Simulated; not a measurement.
# Single-point calculation, with input and output: MoTe$_{2}$

MoTe$_{2}$ (P2₁/m, 12 atoms in the cell), computed with DFT r2SCAN, scalar-relativistic, plane waves, PAW, no spin polarisation.

The structure derives from an entry of the Crystallography Open Database. Figures and captions count atoms from 1; the log counts them from 0 in places.

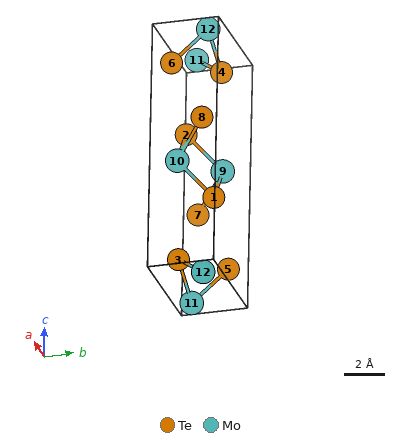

Figure 1. The input geometry (ball-and-stick view of the cell of the calculation, seen at an oblique angle; atoms are numbered from 1 in the order of the input).

**Summary**

- outcome: converged
- space group (tolerance 0.01 Å): P2₁/m (11)
- electrons treated: 184
- free energy: −75832.3161 eV
- Fermi energy: 12.397 eV
- gap on the k-point mesh: none (metallic)
- pressure: 2.00 GPa
- largest force (length of the vector): 0.328 eV/Å
- hardware: 2 threads of Intel Xeon (Granite Rapids), 32 GiB of memory available, shared host
- wall time: 23 s (CPU time 45 s)
- peak memory: 1.7 GiB

**The input**
```yaml
crystal:
  lattice:
    - [6.33, 0.0, 0.0]
    - [0.0, 3.469, 0.0]
    - [-0.9467947088, 0.0, 13.8276237937]
  atoms:
    - { symbol: Te, position: [0.5568, 0.75, 0.3516] }
    - { symbol: Te, position: [0.4432, 0.25, 0.6484] }
    - { symbol: Te, position: [0.5888, 0.25, 0.1045] }
    - { symbol: Te, position: [0.4112, 0.75, 0.8955] }
    - { symbol: Te, position: [0.097, 0.75, 0.1486] }
    - { symbol: Te, position: [0.903, 0.25, 0.8514] }
    - { symbol: Te, position: [0.0563, 0.25, 0.3955] }
    - { symbol: Te, position: [0.9437, 0.75, 0.6045] }
    - { symbol: Mo, position: [0.3181, 0.75, 0.5066] }
    - { symbol: Mo, position: [0.6819, 0.25, 0.4934] }
    - { symbol: Mo, position: [0.1833, 0.25, 0.0074] }
    - { symbol: Mo, position: [0.8167, 0.75, 0.9926] }
basis:
  ecutwfc: 500
kpoints:
  mp_grid: { grid: [4, 6, 2] }
hamiltonian:
  xc: r2scan
scf:
  occupations: { method: gaussian, width: 0.1 }
output:
  forces: true
  stress: true
  eigenvalues: true
```

Run as:
```bash
dft run input.yaml --threads 2 --pin off --max-ram 5120MiB --backend cpu --events-out ev --progress --plain --runs-dir out
```

**What the program printed**
```
Engine: dft, x86_64-unknown-linux-gnu
Pseudopotentials: kind: paw
Pseudopotential: Te, paw, valence charge 16, recommended cutoff 500 eV (meta_gga), Te.paw
Pseudopotential: Mo, paw, valence charge 14, recommended cutoff 500 eV (meta_gga), Mo.paw
Functional definition: r2SCAN
  parameter k0 = 0.174
  parameter k1 = 0.065
  parameter a1 = 4.9479
  exchange = r2scan_x(k0 = k0, k1 = k1, a1 = a1)
  correlation = r2scan_c
Crystal: 12 atoms, lattice volume = 303.638 Å³
Basis set: ecut = 500 eV, 7713 PW (Γ), exchange–correlation on 192×108×432 points (64 copies of the dense FFT grid, shifted against one another)
Bands: 111, of which v1, the nominal top of the filled ones, is band 92 counted from 1 (91 counted from 0)
Symmetry: 4 space group operations
Space group: P21/m (ITA 11), of the structure as read, at distance tolerance 6.7e-5 Å
k-points: 24 of 48
Non-local potential: Te, projectors of the file, l = 0: 2, l = 1: 2, l = 2: 2, l = 3: 2
Non-local potential: Mo, projectors of the file, l = 0: 3, l = 1: 2, l = 2: 2, l = 3: 1
PAW form: soft (Blöchl's): semilocal exchange-correlation on the pseudo side does not see the compensation charge
PAW frozen core: Te, regenerated for the run's functional (the file was generated under x = pbe(κ = 0.804, μ = 0.2195149727645171), c = pbe(β = 0.06672455060314922))
PAW frozen core: Mo, regenerated for the run's functional (the file was generated under x = pbe(κ = 0.804, μ = 0.2195149727645171), c = pbe(β = 0.06672455060314922))
PAW one-centre angular grid: Te, 590 points (default); XC on 160 Gauss nodes
PAW one-centre angular grid: Mo, 590 points (default); XC on 160 Gauss nodes
Initial density: superposition of atomic densities (neutral atoms: chi_scale 0, normalization atom), corrected by the library's trained network
Initial wavefunctions: pseudopotential atomic-orbital guess
Functional: x = r2scan, c = r2scan; τ floored in thin density (d = 2e-4 eV/Å³)
SCF iter   1: F=—  HF=-75832.234107 eV  |F-HF|=—  |Δ(HF+E_count)|=         —  Δρ=1.09e-2  dr2=8.57e-1  dr2_τ=1.14e-1  ethr=1.77e-3  ⟨swp⟩=6.5  Hψ=9986  notcnv=0  defer=9
preconditioner: auto → LDOS  [metal: Δε(μ)=0.047 eV  Ē_g=7.685 eV  σ=0.100 eV  W_gap=0.25  n_scr=82 (ndim 8)  ℏωp=18.1 eV  f_vac=0.028  D(μ)=2.91/eV (n_scr^D=12)  β→1.0]
SCF iter   2: F=—  HF=-75832.609763 eV  |F-HF|=—  |Δ(HF+E_count)|=   3.76e-1  Δρ=1.62e-2  dr2=2.77e0  dr2_τ=1.81e-1  ethr=4.66e-4  ⟨swp⟩=2.8  Hψ=4482  notcnv=0  defer=281  recentre
SCF iter   3: F=—  HF=-75832.317643 eV  |F-HF|=—  |Δ(HF+E_count)|=   2.92e-1  Δρ=4.30e-3  dr2=1.18e-1  dr2_τ=9.51e-4  ethr=4.66e-4  ⟨swp⟩=2.8  Hψ=3334  notcnv=0  defer=281
SCF iter   4: F=—  HF=-75832.316446 eV  |F-HF|=—  |Δ(HF+E_count)|=   1.20e-3  Δρ=6.07e-4  dr2=2.39e-3  dr2_τ=3.26e-4  ethr=6.40e-5  ⟨swp⟩=1.5  Hψ=3085  notcnv=0  defer=279
SCF iter   5: F=—  HF=-75832.316123 eV  |F-HF|=—  |Δ(HF+E_count)|=   3.22e-4  Δρ=1.65e-4  dr2=1.57e-4  dr2_τ=1.99e-5  ethr=1.30e-6  ⟨swp⟩=3.0  Hψ=4896  notcnv=0  defer=279
SCF iter   6: F=—  HF=-75832.316145 eV  |F-HF|=—  |Δ(HF+E_count)|=   2.20e-5  Δρ=5.50e-5  dr2=7.15e-6  dr2_τ=7.63e-7  ethr=8.51e-8  ⟨swp⟩=2.0  Hψ=3137  notcnv=0  defer=279
SCF iter   7: F=—  HF=-75832.316131 eV  |F-HF|=—  |Δ(HF+E_count)|=   1.44e-5  Δρ=2.50e-5  dr2=3.21e-6  dr2_τ=1.53e-7  ethr=3.89e-9  ⟨swp⟩=2.0  Hψ=4550  notcnv=0  defer=279
SCF iter   8: F=-75832.316131 eV  HF=-75832.316131 eV  |F-HF|=3.27e-8  |Δ(HF+E_count)|=   2.07e-7  Δρ=5.87e-6  dr2=8.75e-8  dr2_τ=6.62e-9  ethr=5.43e-11  ⟨swp⟩=11.2  Hψ=15009  notcnv=0
SCF 1 converged in 8 iterations: F = -75832.316131 eV  dr2 = 8.75e-8
  greatest PAW one-centre occupation: 0.997 electrons in one spin orbital (limit 2), on the Te atom at site 5 (counted from 0), in its partial waves of l = 2
SCF converged after 8 iterations
Free energy (F): -75832.316131 eV
Harris-Foulkes:  -75832.316131 eV  (|F-HF|=3.27e-8)
Internal energy: -75832.298924 eV  (E = F + TS)
E sigma→0 (E₀):  -75832.307528 eV
Entropy (-TS):   -0.017207 eV (-1.434 meV/atom)
Fermi energy:    12.397498 eV
--- Per-component energies (eV) ---
  E_band       = -2480.960209
  E_kinetic    = 3212.078430
  E_local      = -15180.807418  (includes V_loc(G=0)·N_el)
  E_nonlocal   = -1908.732371
  E_hartree    = 8455.205591
  E_xc         = -1638.465685
  E_vxc        = -1921.507096  (∫ρ·V_xc dr)
  E_paw        = -50363.890372  (= ΣΔE_a)
  E_vpaw       = -3714.276915  (= ΣTr[D̂ρ^β])
  E_aug_tail   = -0.000286  (compensation charges beyond the density's cutoff)
  E_vtau       = 121.873521  (kinetic-family band-sum trace: ∫τ·v_τ [+ j·A + Jᵃ·Aᵃ] dr)
  E_ewald      = -18409.080843
  E_core_change = 1.394029  (= ΣΔE_core)
  E_smearing   = -0.017207  (= −TS)
  E_closure    = -0.000000  (closes the sum)
  Σ components = -75832.316131   (vs F -75832.316131, Δ=0.00e0)
--- Forces (eV/Å), atoms counted from 1 ---
  atom   1  Te     0.03617388     0.00000000     0.15943346
  atom   2  Te    -0.03617388     0.00000000    -0.15943346
  atom   3  Te     0.00885275     0.00000000    -0.04204646
  atom   4  Te    -0.00885275     0.00000000     0.04204646
  atom   5  Te     0.02401256     0.00000000    -0.12029199
  atom   6  Te    -0.02401256     0.00000000     0.12029199
  atom   7  Te    -0.03895163     0.00000000    -0.00620692
  atom   8  Te     0.03895163     0.00000000     0.00620692
  atom   9  Mo     0.32702267     0.00000000     0.02059204
  atom  10  Mo    -0.32702267     0.00000000    -0.02059204
  atom  11  Mo    -0.22809233     0.00000000    -0.02102971
  atom  12  Mo     0.22809233     0.00000000     0.02102971
  max |Σ_I F_I| component: 2.78e-17 eV/Å
--- Stress (GPa, compression-positive) ---
        1.904867       0.000000       0.067643
        0.000000       2.472354       0.000000
        0.067642       0.000000       1.624078
  P = ⅓ Tr σ = 2.0004 GPa (20.004 kbar)
--- Band table (eV; the first three rows and the last of 24) ---
  k-point 0: bands = ["-50.6908", "-50.6613", "-50.6277", "-50.5967", "-25.5697", "-25.5587", "-25.5522", "-25.5508", "-25.5373", "-25.5254", "-25.5201", "-25.5174", "-25.5162", "-25.5124", "-25.5063", "-25.4878", "-25.4874", "-25.4803", "-25.4791", "-25.4762", "-25.4734", "-25.4548", "-25.4464", "-25.4423", "-25.4271", "-25.4218", "-25.4111", "-25.4083", "-25.3907", "-25.3857", "-25.3751", "-25.3725", "-25.3721", "-25.3580", "-25.3345", "-25.3332", "-25.3227", "-25.3207", "-25.3092", "-25.3055", "-25.2955", "-25.2848", "-25.2716", "-25.2676", "-24.2115", "-24.1835", "-24.0989", "-24.0938", "-24.0720", "-24.0641", "-23.9342", "-23.9194", "-23.9037", "-23.8865", "-23.7647", "-23.7312", "-1.3455", "-1.0147", "-0.3697", "0.1712", "0.6299", "0.8388", "0.8428", "1.1012", "6.1958", "6.3573", "6.5076", "7.0888", "7.5396", "7.6931", "7.9677", "8.1327", "8.7265", "9.6352", "9.6948", "9.7294", "9.7379", "9.7532", "9.9379", "10.3679", "10.4749", "10.5279", "10.9206", "11.0286", "11.3714", "11.5965", "11.7107", "11.8783", "11.9419", "12.2410", "12.4684", "12.4769", "12.9089", "13.1593", "13.2857", "13.3842", "13.6122", "14.3353", "14.4848", "14.5642", "14.7223", "15.2859", "15.5166", "15.5841", "15.6949", "15.8788", "15.9884", "16.1622", "17.3007", "17.4422", "17.9443"]
  k-point 1: bands = ["-50.6908", "-50.6613", "-50.6277", "-50.5967", "-25.5697", "-25.5587", "-25.5522", "-25.5508", "-25.5373", "-25.5254", "-25.5201", "-25.5174", "-25.5162", "-25.5124", "-25.5063", "-25.4878", "-25.4874", "-25.4803", "-25.4791", "-25.4763", "-25.4734", "-25.4549", "-25.4464", "-25.4423", "-25.4271", "-25.4218", "-25.4111", "-25.4083", "-25.3907", "-25.3857", "-25.3751", "-25.3725", "-25.3722", "-25.3580", "-25.3345", "-25.3332", "-25.3227", "-25.3207", "-25.3092", "-25.3055", "-25.2955", "-25.2848", "-25.2716", "-25.2677", "-24.2115", "-24.1835", "-24.0989", "-24.0938", "-24.0720", "-24.0641", "-23.9342", "-23.9194", "-23.9037", "-23.8865", "-23.7647", "-23.7312", "-1.2340", "-1.1982", "-0.0764", "-0.0491", "0.6551", "0.6687", "1.0324", "1.0516", "6.3003", "6.3501", "6.7965", "6.8320", "7.2563", "7.3884", "8.1108", "8.3320", "9.2221", "9.3751", "9.6696", "9.6893", "9.7011", "9.7334", "10.1223", "10.1641", "10.4597", "10.6109", "10.8659", "10.9493", "11.5343", "11.5718", "11.6356", "11.6892", "12.3179", "12.3423", "12.3433", "12.3485", "12.9254", "13.0466", "13.3040", "13.3693", "13.9837", "14.2019", "14.5792", "14.5939", "14.6260", "14.6988", "15.7889", "15.7899", "15.8427", "15.8717", "15.9016", "15.9095", "17.4486", "17.6925", "17.9133"]
  k-point 2: bands = ["-50.6850", "-50.6554", "-50.6304", "-50.5994", "-25.5664", "-25.5572", "-25.5513", "-25.5499", "-25.5335", "-25.5224", "-25.5221", "-25.5180", "-25.5158", "-25.5156", "-25.5044", "-25.4894", "-25.4885", "-25.4823", "-25.4813", "-25.4774", "-25.4714", "-25.4555", "-25.4475", "-25.4435", "-25.4211", "-25.4167", "-25.4135", "-25.4113", "-25.3847", "-25.3806", "-25.3775", "-25.3755", "-25.3733", "-25.3615", "-25.3356", "-25.3330", "-25.3241", "-25.3234", "-25.3084", "-25.3047", "-25.2953", "-25.2855", "-25.2708", "-25.2669", "-24.2024", "-24.1750", "-24.1358", "-24.1089", "-24.0748", "-24.0451", "-23.9686", "-23.9378", "-23.9008", "-23.8677", "-23.7675", "-23.7339", "-1.0161", "-0.6881", "-0.1481", "0.3613", "0.7900", "0.9712", "1.0546", "1.2919", "6.5242", "6.6879", "6.8062", "7.2630", "7.6065", "8.0382", "8.0490", "8.1615", "8.5776", "9.0207", "9.0589", "9.3248", "9.5362", "9.6076", "9.7301", "9.8737", "10.3552", "10.4044", "10.5152", "10.8522", "10.9243", "11.0171", "11.2394", "11.2514", "11.6841", "11.7008", "12.0559", "12.1256", "12.4859", "12.5893", "13.6233", "13.6439", "13.9026", "14.2046", "14.3052", "14.4231", "14.5333", "14.5607", "14.6814", "14.8486", "15.3438", "15.6667", "15.7515", "15.9158", "17.5955", "17.6816", "18.6820"]
  k-point 23: bands = ["-50.6529", "-50.6529", "-50.6226", "-50.6226", "-25.5706", "-25.5706", "-25.5359", "-25.5359", "-25.5337", "-25.5337", "-25.5270", "-25.5270", "-25.5011", "-25.5011", "-25.4955", "-25.4955", "-25.4940", "-25.4940", "-25.4806", "-25.4806", "-25.4622", "-25.4622", "-25.4468", "-25.4468", "-25.4223", "-25.4223", "-25.3974", "-25.3974", "-25.3864", "-25.3864", "-25.3738", "-25.3738", "-25.3612", "-25.3612", "-25.3363", "-25.3363", "-25.3278", "-25.3278", "-25.3044", "-25.3044", "-25.2899", "-25.2899", "-25.2667", "-25.2667", "-24.2383", "-24.2383", "-24.2115", "-24.2115", "-24.0047", "-24.0047", "-23.9741", "-23.9741", "-23.8252", "-23.8252", "-23.7918", "-23.7918", "0.9103", "0.9103", "1.0155", "1.0155", "1.3218", "1.3218", "1.3886", "1.3886", "6.1524", "6.1524", "6.2287", "6.2287", "7.2122", "7.2122", "7.3319", "7.3319", "8.5279", "8.5279", "8.7750", "8.7750", "9.5526", "9.5526", "9.6309", "9.6309", "9.8948", "9.8948", "9.9651", "9.9651", "10.3787", "10.3787", "10.4703", "10.4703", "11.2496", "11.2496", "11.3370", "11.3370", "13.5724", "13.5724", "13.5904", "13.5904", "14.1657", "14.1657", "14.2658", "14.2658", "14.7523", "14.7523", "14.8920", "14.8920", "15.8610", "15.8610", "15.9964", "15.9964", "17.2831", "17.2831", "17.4851"]
```

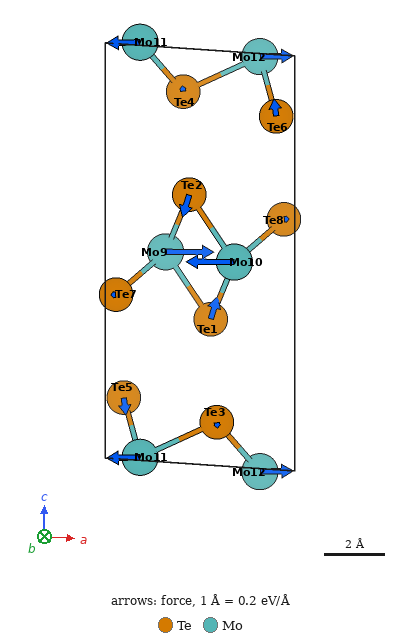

Figure 2. Forces on the atoms as blue arrows (ball-and-stick view of the cell of the calculation, along the b axis; atoms are numbered from 1 in the order of the input). The largest act on Mo9, Mo10 (0.33 eV/Å); Mo11, Mo12 (0.23 eV/Å); Te1, Te2 (0.16 eV/Å); Te5, Te6 (0.12 eV/Å). The geometry is not a stationary point of this energy.
